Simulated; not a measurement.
# Surface bands of Al(111)

A film of Al (space group Fm3̄m) with (111) faces, 9 atomic planes thick (a = 2.864 Å in the plane). Left: states weighed by their share in the top layers of the slab and the vacuum above. Right: by their share in a slice in the middle. Computed with PBE (a plane-wave cutoff of 420 eV and 18 × 18 × 1 k-points). Zero is the Fermi level.

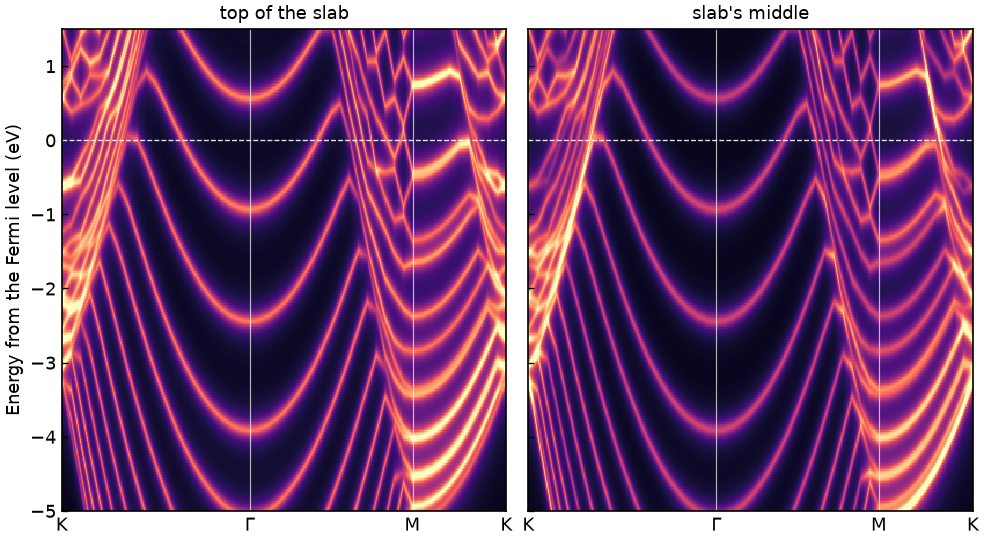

Some levels at the labelled points lean to the surface, such as the one at −0.62 eV at K with 68 % in the outer regions and 16 % in the middle one.

| point | energy (eV) | weight in the two outer regions (%) | weight in the middle region (%) |
| --- | --- | --- | --- |
| K | −0.62 | 68 | 16 |

In a film of 9 planes a surface state's tails reach the middle, and a standing wave with a node there has little weight in it, so the two are hard to tell apart. For comparison, half of all levels shown have more than 50 % of their weight in the outer regions and more than 30 % in the middle one.

For this picture levels are drawn 140 meV wide (full width at half height), and joined by number between the computed points, so a crossing can look like a narrow gap; bright means much weight. Each panel has its own colour scale. Spin–orbit coupling is left out.

Run time: 8.8 s on 4 threads of Arm Neoverse V1, shared host (SCF, states at listed k-points, fields at the nuclei and DOS, PBE, Al, 9 atoms, k-mesh 18×18×1, cutoff 420 eV).
